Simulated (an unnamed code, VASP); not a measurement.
## AsRu: VASP beside the unnamed code

Wanted: the spread between two codes on one cell, functional and k mesh.

Method: plane waves, with VASP 6.6.1 beside it; band structure at LDA, band structure at PBEsol and band structure at r2SCAN, in the unnamed code.

### 1. Set-up

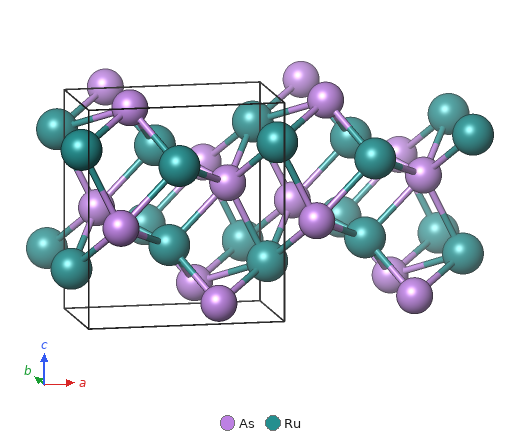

The starting structure, seen slightly off an axis (arsenic purple, ruthenium teal). 2×2×1 cells are drawn. Some periodic images of atoms are drawn too.

### 2. The unnamed code: band structure, LDA

The unnamed code runs on its default PAW (the set named soft_2) files.

Levels along a path test the potential and the projectors away from the mesh points.

input.yaml

```yaml
crystal:
  lattice:
    - [5.7315034, 0.0, 0.0]
    - [0.0, 3.34277818, 0.0]
    - [0.0, 0.0, 6.36869092]
  atoms:
    - { symbol: As, position: [0.69622015, 0.25, 0.06990481] }
    - { symbol: As, position: [0.30377985, 0.75, 0.93009519] }
    - { symbol: As, position: [0.19622015, 0.25, 0.43009519] }
    - { symbol: As, position: [0.80377985, 0.75, 0.56990481] }
    - { symbol: Ru, position: [0.49457089, 0.25, 0.70446356] }
    - { symbol: Ru, position: [0.50542911, 0.75, 0.29553644] }
    - { symbol: Ru, position: [0.99457089, 0.25, 0.79553644] }
    - { symbol: Ru, position: [0.00542911, 0.75, 0.20446356] }
hamiltonian:
  xc: lda
  pseudopotentials: { kind: paw }
kpoints:
  mp_grid: { grid: [3, 4, 2] }
  band_path:
    path:
      - [0.0, 0.0, 0.0]
      - [0.0, -0.18182, 0.0]
      - [0.0, -0.40909, 0.0]
      - [-0.09091, -0.5, 0.0]
      - [-0.31818, -0.5, 0.0]
      - [-0.5, -0.5, 0.0]
      - [-0.5, -0.27273, 0.0]
      - [-0.5, -0.04545, 0.0]
      - [-0.36364, 0.0, 0.0]
      - [-0.13636, 0.0, 0.0]
      - [0.0, 0.0, -0.04545]
      - [0.0, 0.0, -0.27273]
      - [0.0, 0.0, -0.5]
      - [0.0, -0.18182, -0.5]
      - [0.0, -0.40909, -0.5]
      - [-0.04545, -0.5, -0.5]
      - [-0.27273, -0.5, -0.5]
      - [-0.5, -0.5, -0.5]
      - [-0.5, -0.31818, -0.5]
      - [-0.5, -0.09091, -0.5]
      - [-0.40909, 0.0, -0.5]
      - [-0.18182, 0.0, -0.5]
      - [-0.5, 0.0, 0.0]
      - [-0.5, 0.0, -0.22727]
      - [-0.5, 0.0, -0.45455]
      - [0.0, -0.5, -0.36364]
      - [0.0, -0.5, -0.13636]
      - [-0.5, -0.5, -0.04545]
      - [-0.5, -0.5, -0.27273]
      - [-0.5, -0.5, -0.5]
    npoints: 1
scf:
  occupations: { method: gaussian, width: 0.02 }
  n_extra_bands: 10
output:
  forces: true
  stress: true
  eigenvalues: true
```

Launch:

```console
dft run input.yaml --threads 4 --pin off --max-ram 9216MiB --backend cpu --events-out ev --progress --plain --runs-dir out
```

Numbers of over 12 decimals in the logs are rounded to 6 here.

Output:

```text
scf.n_extra_bands = 10 over 62 filled bands (N_el = 124.0): the run solves 72 bands
Engine: dft, aarch64-unknown-linux-gnu
Pseudopotentials: kind: paw
Pseudopotential: As, paw, valence charge 15, recommended cutoff 420 eV (normal), As.paw
Pseudopotential: Ru, paw, valence charge 16, recommended cutoff 420 eV (normal), Ru.paw
Functional definition: SPW92
  exchange = slater_x
  correlation = pw_c
Crystal: 8 atoms, lattice volume = 122.019 Å³
Basis set: ecut = 420 eV, 2401 PW (Γ)
Bands: 72, of which v1, the nominal top of the filled ones, is band 62 counted from 1 (61 counted from 0)
Symmetry: 8 space group operations
Space group: Pnma (ITA 62), of the structure as read, at distance tolerance 5.0e-5 Å
k-points: 12 of 24
Non-local potential: As, projectors of the file, l = 0: 2, l = 1: 2, l = 2: 3, l = 3: 1
Non-local potential: Ru, projectors of the file, l = 0: 3, l = 1: 2, l = 2: 2, l = 3: 1
PAW form: soft (Blöchl's): semilocal exchange-correlation on the pseudo side does not see the compensation charge
PAW frozen core: As, regenerated for the run's functional, and the local potential with it (the file was generated under x = pbe(κ = 0.804, μ = 0.219515), c = pbe(β = 0.066725))
PAW frozen core: Ru, regenerated for the run's functional, and the local potential with it (the file was generated under x = pbe(κ = 0.804, μ = 0.219515), c = pbe(β = 0.066725))
PAW one-centre angular grid: As, 590 points (default); XC on 64 Gauss nodes
PAW one-centre angular grid: Ru, 590 points (default); XC on 64 Gauss nodes
Initial density: superposition of atomic densities (neutral atoms: chi_scale 0, normalization atom), corrected by the library's trained network
Initial wavefunctions: pseudopotential atomic-orbital guess
Functional: x = slater, c = lda
SCF iter   1: F=—  HF=-42129.829837 eV  |F-HF|=—  |Δ(HF+E_count)|=         —  Δρ=9.74e-3  dr2=6.69e-2  ethr=1.77e-3  ⟨swp⟩=6.0  Hψ=2800  notcnv=0
preconditioner: auto → Resta (q_TF=auto, 2.736 Å⁻¹)  ε∞=13.1  [insulator: Δε(μ)=0.033 eV  Ē_g=6.979 eV  σ=0.020 eV  W_gap=0.57  n_scr=42 (ndim 8)  ℏωp=24.2 eV  f_vac=0.000  D(μ)=20.64/eV (n_scr^D=340)  ε∞_Penn≈13.1]
SCF iter   2: F=—  HF=-42129.818786 eV  |F-HF|=—  |Δ(HF+E_count)|=   1.11e-2  Δρ=4.37e-3  dr2=1.58e-2  ethr=5.40e-5  ⟨swp⟩=2.8  Hψ=1494  notcnv=0  defer=39
SCF iter   3: F=—  HF=-42129.815449 eV  |F-HF|=—  |Δ(HF+E_count)|=   3.34e-3  Δρ=8.75e-4  dr2=6.92e-4  ethr=1.27e-5  ⟨swp⟩=2.0  Hψ=1214  notcnv=0  defer=39
SCF iter   4: F=—  HF=-42129.815207 eV  |F-HF|=—  |Δ(HF+E_count)|=   2.42e-4  Δρ=2.87e-4  dr2=8.94e-5  ethr=5.58e-7  ⟨swp⟩=2.0  Hψ=1271  notcnv=0  defer=39
SCF iter   5: F=—  HF=-42129.815163 eV  |F-HF|=—  |Δ(HF+E_count)|=   4.41e-5  Δρ=9.85e-5  dr2=1.04e-5  ethr=7.21e-8  ⟨swp⟩=2.1  Hψ=1408  notcnv=0  defer=39
SCF iter   6: F=—  HF=-42129.815159 eV  |F-HF|=—  |Δ(HF+E_count)|=   3.90e-6  Δρ=2.27e-5  dr2=4.51e-7  ethr=8.36e-9  ⟨swp⟩=2.0  Hψ=1456  notcnv=0  defer=39
SCF iter   7: F=-42129.815159 eV  HF=-42129.815159 eV  |F-HF|=5.18e-9  |Δ(HF+E_count)|=   2.18e-8  Δρ=4.45e-6  dr2=2.36e-8  ethr=8.06e-11  ⟨swp⟩=8.0  Hψ=3163  notcnv=0
SCF 1 converged in 7 iterations: F = -42129.815159 eV  dr2 = 2.36e-8
  greatest PAW one-centre occupation: 1.000 electrons in one spin orbital (limit 2), on the Ru atom at site 7 (counted from 0), in its partial waves of l = 0
NSCF: frozen V_eff on 30 k-points
SCF converged after 7 iterations
Free energy (F): -42129.815159 eV
Harris-Foulkes:  -42129.815159 eV  (|F-HF|=5.18e-9)
Internal energy: -42129.810245 eV  (E = F + TS)
E sigma→0 (E₀):  -42129.812702 eV
Entropy (-TS):   -0.004914 eV (-0.614 meV/atom)
Fermi energy:    17.980630 eV
--- Per-component energies (eV) ---
  E_band       = -1046.677345
  E_kinetic    = 2488.662821
  E_local      = -11166.762116  (includes V_loc(G=0)·N_el)
  E_nonlocal   = -1250.379956
  E_hartree    = 5085.730609
  E_xc         = -1077.231332
  E_vxc        = -1278.634289  (∫ρ·V_xc dr)
  E_paw        = -20392.873166  (= ΣΔE_a)
  E_vpaw       = -11.023452  (= ΣTr[D̂ρ^β])
  E_aug_tail   = -0.000883  (compensation charges beyond the density's cutoff)
  E_ewald      = -15827.543882
  E_core_change = 10.587660  (= ΣΔE_core)
  E_smearing   = -0.004914  (= −TS)
  E_closure    = -0.000000  (closes the sum)
  Σ components = -42129.815159   (vs F -42129.815159, Δ=0.00e0)
--- Forces (eV/Å), atoms counted from 1 ---
  atom   1  As     0.13203983     0.00000000     0.03922219
  atom   2  As    -0.13203983    -0.00000000    -0.03922219
  atom   3  As     0.13203983    -0.00000000    -0.03922219
  atom   4  As    -0.13203983     0.00000000     0.03922219
  atom   5  Ru     0.11723749    -0.00000000    -0.06185191
  atom   6  Ru    -0.11723749     0.00000000     0.06185191
  atom   7  Ru     0.11723749     0.00000000     0.06185191
  atom   8  Ru    -0.11723749    -0.00000000    -0.06185191
  max |Σ_I F_I| component: 4.16e-17 eV/Å
--- Stress (GPa, compression-positive) ---
       -9.170679      -0.000000       0.000000
       -0.000000      -6.281326      -0.000000
        0.000000      -0.000000      -7.603230
  P = ⅓ Tr σ = -7.6851 GPa (-76.851 kbar)
--- Band table (eV; the first three rows and the last of 12) ---
  k-point 0: bands = [... 58 lower, 17.1352, 17.1806, 17.3440, 17.6213, 17.7163, 18.7697, 19.2006, 20.2096, ... 6 higher]
  k-point 1: bands = [... 58 lower, 16.8623, 16.8623, 17.4187, 17.4187, 19.3963, 19.3963, 19.7819, 19.7819, ... 6 higher]
  k-point 2: bands = [... 58 lower, 17.0404, 17.0966, 17.5812, 17.7597, 17.9604, 19.0709, 19.6324, 19.8147, ... 6 higher]
  k-point 11: bands = [... 58 lower, 17.2548, 17.2548, 17.9700, 17.9700, 18.0128, 18.0128, 19.7729, 19.7729, ... 6 higher]
```

The job ended after 3.9 s (4 threads of Arm Neoverse V1, shared host; peak memory 0.52 GiB).

### 3. VASP: band structure, LDA

The same cell, functional (in two slightly different forms), mesh and smearing now go to VASP, with its own data sets and cutoff.

Lines of VASP's logs that name or quote its potential files are left out.

INCAR

```
SYSTEM = AsRu
PREC = Accurate
ENCUT = 400
EDIFF = 1E-06
NELM = 100
ISMEAR = 0
SIGMA = 0.02
LREAL = .FALSE.
ALGO = Normal
GGA = CA
NBANDS = 59
LASPH = .TRUE.
LORBIT = 11
LWAVE = .FALSE.
LCHARG = .FALSE.
KPAR = 2
NCORE = 4
```

POSCAR

```
AsRu
1.0
    5.7315034000      0.0000000000      0.0000000000
    0.0000000000      3.3427781800      0.0000000000
    0.0000000000      0.0000000000      6.3686909200
As Ru
4 4
Direct
    0.6962201500      0.2500000000      0.0699048100
    0.3037798500      0.7500000000      0.9300951900
    0.1962201500      0.2500000000      0.4300951900
    0.8037798500      0.7500000000      0.5699048100
    0.4945708900      0.2500000000      0.7044635600
    0.5054291100      0.7500000000      0.2955364400
    0.9945708900      0.2500000000      0.7955364400
    0.0054291100      0.7500000000      0.2044635600
```

KPOINTS

```
Automatic mesh
0
Gamma
3 4 2
0 0 0
```

KPOINTS_OPT

```
Line mode
12
Line-mode
Reciprocal
  0.00000000   0.00000000   0.00000000 GAMMA
  0.00000000  -0.50000000   0.00000000 X

  0.00000000  -0.50000000   0.00000000 X
 -0.50000000  -0.50000000   0.00000000 S

 -0.50000000  -0.50000000   0.00000000 S
 -0.50000000   0.00000000   0.00000000 Y

 -0.50000000   0.00000000   0.00000000 Y
  0.00000000   0.00000000   0.00000000 GAMMA

  0.00000000   0.00000000   0.00000000 GAMMA
  0.00000000   0.00000000  -0.50000000 Z

  0.00000000   0.00000000  -0.50000000 Z
  0.00000000  -0.50000000  -0.50000000 U

  0.00000000  -0.50000000  -0.50000000 U
 -0.50000000  -0.50000000  -0.50000000 R

 -0.50000000  -0.50000000  -0.50000000 R
 -0.50000000   0.00000000  -0.50000000 T

 -0.50000000   0.00000000  -0.50000000 T
  0.00000000   0.00000000  -0.50000000 Z

 -0.50000000   0.00000000   0.00000000 Y
 -0.50000000   0.00000000  -0.50000000 T

  0.00000000  -0.50000000  -0.50000000 U
  0.00000000  -0.50000000   0.00000000 X

 -0.50000000  -0.50000000   0.00000000 S
 -0.50000000  -0.50000000  -0.50000000 R
```

Potentials, in the order of the species: As and Ru_pv (PBE family, release 64).

Launch:

```console
mpirun -np 8 vasp_std
```

Output:

```text
[banner, memory and clock lines left out]
running    8 mpi-ranks, on    1 nodes
 distrk:  each k-point on    4 cores,    2 groups
 distr:  one band on    4 cores,    1 groups

 POSCAR found type information on POSCAR AsRu
 POSCAR found :  2 types and       8 ions
|                                                                             |
|               ----> ADVICE to this user running VASP <----                  |
|                                                                             |
|     You enforced a specific xc type in the INCAR file but a different       |
|     [... a line on the potential file left out ...]
|     I HOPE YOU KNOW WHAT YOU ARE DOING!                                     |
|                                                                             |

 LDA part: xc-table for (Slater(with rela. corr.)+CA(PZ))
 , standard interpolation
 POSCAR, INCAR and KPOINTS ok, starting setup
 FFT: planning ... GRIDC
 FFT: planning ... GRID_SOFT
 FFT: planning ... GRID
 WAVECAR not read
 entering main loop
       N       E                     dE             d eps       ncg     rms          rms(c)
DAV:   1     0.672205233056E+03    0.67221E+03   -0.35973E+04  1512   0.106E+03
DAV:   2    -0.393804217819E+02   -0.71159E+03   -0.68008E+03  1548   0.352E+02
DAV:   3    -0.682792302413E+02   -0.28899E+02   -0.28246E+02  1634   0.712E+01
DAV:   4    -0.686583922998E+02   -0.37916E+00   -0.37846E+00  1640   0.736E+00
DAV:   5    -0.686687036280E+02   -0.10311E-01   -0.10310E-01  1906   0.113E+00    0.283E+01
DAV:   6    -0.669760356960E+02    0.16927E+01   -0.76761E+00  1535   0.166E+01    0.810E+00
DAV:   7    -0.666062680068E+02    0.36977E+00   -0.13599E+00  1488   0.747E+00    0.746E+00
DAV:   8    -0.664659015870E+02    0.14037E+00   -0.33039E-01  1616   0.317E+00    0.783E-01
DAV:   9    -0.664648811817E+02    0.10204E-02   -0.97973E-03  1735   0.382E-01    0.431E-01
DAV:  10    -0.664643210955E+02    0.56009E-03   -0.18366E-03  1616   0.231E-01    0.108E-01
DAV:  11    -0.664642754513E+02    0.45644E-04   -0.21645E-04  1642   0.670E-02    0.365E-02
DAV:  12    -0.664642754693E+02   -0.18032E-07   -0.19077E-05  1712   0.175E-02    0.737E-03
DAV:  13    -0.664642746960E+02    0.77326E-06   -0.32721E-06  1424   0.877E-03
   1 F= -.66464275E+02 E0= -.66461826E+02  d E =-.489685E-02
 Start KPOINTS_OPT (optional k-point list driver)
k-point batch [1-12\144]
       N       E                     dE             ncg
DAV:   1     0.249761695604E+04   -0.11650E+05     1552
DAV:   2    -0.593059832569E+04   -0.84282E+04     1548
DAV:   3    -0.628045062940E+04   -0.34985E+03     1629
DAV:   4    -0.628525042125E+04   -0.47998E+01     1744
DAV:   5    -0.628538466528E+04   -0.13424E+00     1973
DAV:   6    -0.628538955252E+04   -0.48872E-02     1821
DAV:   7    -0.628538961183E+04   -0.59315E-04     1904
DAV:   8    -0.628538961417E+04   -0.23439E-05     1128
DAV:   9    -0.628538961440E+04   -0.22254E-06     1064
[...]
k-point batch [133-144\144]
       N       E                     dE             ncg
DAV:   1     0.234243596281E+04   -0.26582E+05     1536
DAV:   2    -0.592864281806E+04   -0.82711E+04     1551
DAV:   3    -0.626988840788E+04   -0.34125E+03     1655
DAV:   4    -0.627423539962E+04   -0.43470E+01     1625
DAV:   5    -0.627435160800E+04   -0.11621E+00     1946
DAV:   6    -0.627435595446E+04   -0.43465E-02     1808
DAV:   7    -0.627435597939E+04   -0.24937E-04     1773
DAV:   8    -0.627435597963E+04   -0.23552E-06     1008
```

Parts of OUTCAR (step 3):

```text
ion  position               nearest neighbor table
   1  0.696  0.250  0.070-   7 2.44   6 2.46   6 2.46   8 2.58   8 2.58   5 2.60
   2  0.304  0.750  0.930-   8 2.44   5 2.46   5 2.46   7 2.58   7 2.58   6 2.60
   3  0.196  0.250  0.430-   5 2.44   8 2.46   8 2.46   6 2.58   6 2.58   7 2.60
   4  0.804  0.750  0.570-   6 2.44   7 2.46   7 2.46   5 2.58   5 2.58   8 2.60
   5  0.495  0.250  0.704-   3 2.44   2 2.46   2 2.46   4 2.58   4 2.58   1 2.60   7 2.92   7 2.92
                             6 3.10   6 3.10
   6  0.505  0.750  0.296-   4 2.44   1 2.46   1 2.46   3 2.58   3 2.58   2 2.60   8 2.92   8 2.92
                             5 3.10   5 3.10
   7  0.995  0.250  0.796-   1 2.44   4 2.46   4 2.46   2 2.58   2 2.58   3 2.60   5 2.92   5 2.92
                             8 3.10   8 3.10
   8  0.005  0.750  0.204-   2 2.44   3 2.46   3 2.46   1 2.58   1 2.58   4 2.60   6 2.92   6 2.92
                             7 3.10   7 3.10

  LATTYP: Found a simple orthorhombic cell.
 ALAT       =     3.3427781800
 B/A-ratio  =     1.7145928002
 C/A-ratio  =     1.9052089541

 Subroutine GETGRP returns: Found  8 space group operations
 (whereof  2 operations were pure point group operations)

The static configuration has the point symmetry S_2 .
 The point group associated with its full space group is D_2h.

 Found     12 irreducible k-points:

   k-points           NKPTS =     12   k-points in BZ     NKDIM =     12   number of bands    NBANDS=     59

   dimension x,y,z NGX =    40 NGY =   24 NGZ =   42
   dimension x,y,z NGXF=    80 NGYF=   48 NGZF=   84

   ENCUT  =  400.0 eV  29.40 Ry    5.42 a.u.   9.35  5.45 10.39*2*pi/ulx,y,z

   NELECT =      76.0000    total number of electrons

 k-points in reciprocal lattice and weights: Automatic mesh
   0.00000000  0.00000000  0.00000000       0.042
   0.33333333  0.00000000  0.00000000       0.083
   0.00000000  0.25000000  0.00000000       0.083
   0.33333333  0.25000000  0.00000000       0.167
   0.00000000  0.50000000  0.00000000       0.042
   0.33333333  0.50000000  0.00000000       0.083
   0.00000000  0.00000000  0.50000000       0.042
   0.33333333  0.00000000  0.50000000       0.083
   0.00000000  0.25000000  0.50000000       0.083
   0.33333333  0.25000000  0.50000000       0.167
   0.00000000  0.50000000  0.50000000       0.042
   0.33333333  0.50000000  0.50000000       0.083

 average (electrostatic) potential at core
       1 -45.1623       2 -45.1623       3 -45.1623       4 -45.1623       5 -69.5887
       6 -69.5887       7 -69.5887       8 -69.5887

 E-fermi :   9.5295

 k-point     1 :       0.0000    0.0000    0.0000
  band No.  band energies     occupation
    ...
     35       8.6804      2.00000
     36       8.7232      2.00000
     37       8.8931      2.00000
     38       9.1662      2.00000
     39       9.2605      2.00000
     40      10.3153      0.00000
     41      10.7768      0.00000
     42      11.7617      0.00000
     43      11.9913      0.00000
     44      12.1682      0.00000
    ...

 k-point     2 :       0.3333    0.0000    0.0000
  band No.  band energies     occupation
    ...
     34       8.3927      2.00000
     35       8.4182      2.00000
     36       8.8212      2.00000
     37       9.0021      2.00000
     38       9.1546      2.00000
     39      10.0677      0.00000
     40      10.2024      0.00000
     41      10.7582      0.00000
     42      11.9395      0.00000
     43      12.0596      0.00000
    ...

 k-point     3 :       0.0000    0.2500    0.0000
  band No.  band energies     occupation
    ...
     35       8.5832      2.00000
     36       8.6418      2.00000
     37       9.1317      2.00000
     38       9.3049      2.00000
     39       9.5084      1.86424
     40      10.6181      0.00000
     41      11.1973      0.00000
     42      11.3701      0.00000
     43      11.7990      0.00000
     44      11.8135      0.00000
    ...

  Total       -6.3234506     -4.1067925     -5.1889291      0.0000000      0.0000000      0.0000000
  in kB      -83.0306485    -53.9246153    -68.1337087      0.0000000      0.0000000      0.0000000
  external PRESSURE =     -68.3629909 kB  Pullay stress =       0.0000000 kB

  energy-cutoff  :      400.00
  volume of cell :      122.02
      direct lattice vectors                 reciprocal lattice vectors
     5.731503400  0.000000000  0.000000000     0.174474292  0.000000000  0.000000000
     0.000000000  3.342778180  0.000000000     0.000000000  0.299152366  0.000000000
     0.000000000  0.000000000  6.368690920     0.000000000  0.000000000  0.157018140

 POSITION                                       TOTAL-FORCE (eV/Angst)
 -----------------------------------------------------------------------------------
      3.99039      0.83569      0.44520         0.120781      0.000000      0.034934
      1.74112      2.50708      5.92349        -0.120781      0.000000     -0.034934
      1.12464      0.83569      2.73914         0.120781      0.000000     -0.034934
      4.60687      2.50708      3.62955        -0.120781      0.000000      0.034934
      2.83463      0.83569      4.48651         0.140486     -0.000000     -0.073795
      2.89687      2.50708      1.88218        -0.140486      0.000000      0.073795
      5.70039      0.83569      5.06653         0.140486      0.000000      0.073795
      0.03112      2.50708      1.30217        -0.140486     -0.000000     -0.073795
 -----------------------------------------------------------------------------------
    total drift:                               -0.000000     -0.000000     -0.000000

  FREE ENERGIE OF THE ION-ELECTRON SYSTEM (eV)
  ---------------------------------------------------
  free  energy   TOTEN  =       -66.4642746960 eV

  energy  without entropy=      -66.4593778478  energy(sigma->0) =      -66.46182627

 total charge
# of ion       s       p       d       tot
------------------------------------------
    1        1.208   1.492   0.119   2.819
    2        1.208   1.492   0.119   2.819
    3        1.208   1.492   0.119   2.819
    4        1.208   1.492   0.119   2.819
    5        0.292   6.253   6.198  12.743
    6        0.292   6.253   6.198  12.743
    7        0.292   6.253   6.198  12.743
    8        0.292   6.253   6.198  12.743
--------------------------------------------------
tot          6.002  30.977  25.269  62.248

[... 3 further parts left out ...]
```

The run ends at a pressure of -6.84 GPa, with forces up to 0.16 eV/Å.

[end of part 1 of 2]

[Lines on the potential files, build, host, timing and source positions are cut from VASP's logs without a mark.]

[Logs are printed without paths, hosts, clocks, repeated set-up lines and the standing remarks that a program may print on its own settings, such as how far it seeks lower states.]

[Hosts, paths, dates, database ids (printed as entryN), source tags and the programs' standing remarks are cut or masked in the printed files.]
